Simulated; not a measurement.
# Capture of a hole: V_F in KPF₆

An F vacancy (V_F) in KPF₆ (R3̄), in a supercell of 64 atoms. It takes up a hole and goes from charge 0 to +1, without light: the energy goes into the lattice (PBEsol curves).

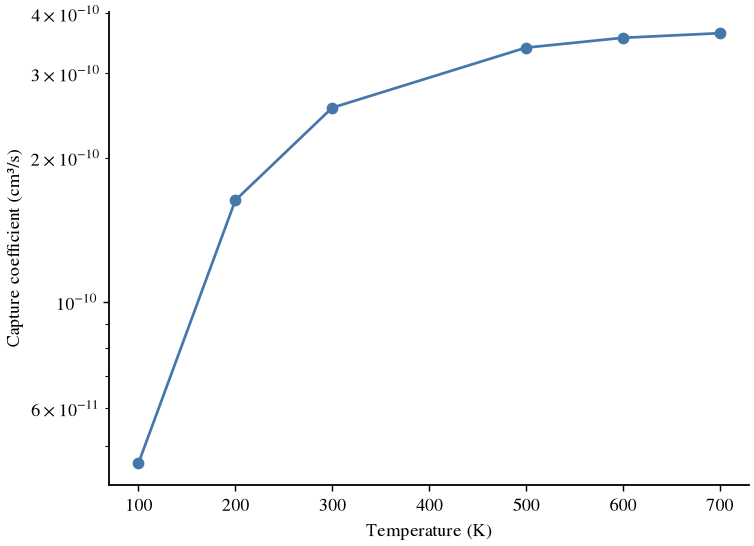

At 300 K the coefficient is 2.5 × 10⁻¹⁰ cm³/s. With 1 × 10¹⁶ such defects per cm³ a free hole would last about 3.9 × 10⁻⁷ s if nothing else caught it; capture with light isn't counted. From 100 to 700 K it changes by a factor of 7.9, upwards, as is usual for capture by vibrations. Only one effective coordinate of the defect is counted, no long-range polar vibration of the host. In PBEsol each capture sets 4.24 eV free, which goes into vibrations; as the gap is too small there, the true figure may well be larger. Such rates depend exponentially on the curves, so errors of a power of ten or more are common, and a semilocal functional misplaces the level. Whether KPF₆ takes this structure at room conditions isn't tested here.

Unless a measurement is named, the values are calculated.

Measured cost of this study's runs, whether or not they are used above, all on 4 threads of Arm Neoverse V2, shared host:

| run | level | formula | atoms | charge | k-mesh | cutoff | runs | wall time |
| --- | --- | --- | --- | --- | --- | --- | --- | --- |
| relaxation of atoms | PBEsol, spin-polarised | K8P8F47 | 63 | 0 | 1×1×1 | 420 eV | 1 | 80 s |
| relaxation of atoms | PBEsol | K8P8F47 | 63 | +1 | 1×1×1 | 420 eV | 1 | 2 min |
| relaxation of atoms | PBEsol | KPF6 | 8 | 0 | 2×2×2 | 420 eV | 1 | 0.94 s |
| SCF and fields at the nuclei, from a saved state | PBEsol, spin-polarised | K8P8F47 | 63 | 0 | 1×1×1 | 420 eV | 1 | 15 s |
| SCF, from a saved state | PBEsol | K8P8F47 | 63 | +1 | 1×1×1 | 420 eV | 10 | 4.2 to 17 s each |
| SCF, from a saved state | PBEsol, spin-polarised | K8P8F47 | 63 | 0 | 1×1×1 | 420 eV | 10 | 7.4 to 23 s each |
| SCF and bands | PBEsol | KPF6 | 8 | 0 | 2×2×2 | 420 eV | 1 | 3.1 s |
| SCF | PBEsol, spin-polarised | K8P8F47 | 63 | 0 | 1×1×1 | 820 eV | 1 | 73 s |
| SCF, from a saved state | PBEsol, spin-polarised | K8P8F47 | 63 | 0 | 1×1×1 | 820 eV | 4 | 57 to 64 s each |
| SCF and bands | PBEsol | KPF6 | 8 | 0 | 6×6×6 | 420 eV | 1 | 4.7 s |
| SCF and states at listed k-points, from a saved state | PBEsol | KPF6 | 8 | 0 | 6×6×6 | 420 eV | 1 | 1.5 s |
| capture-carriers (post-processing) | PBEsol | K8P8F47 | 63 | +1 | – | – | 1 | 0.42 s |

Each time is that of one step. Some steps read the files of earlier runs, which need not all be listed here.
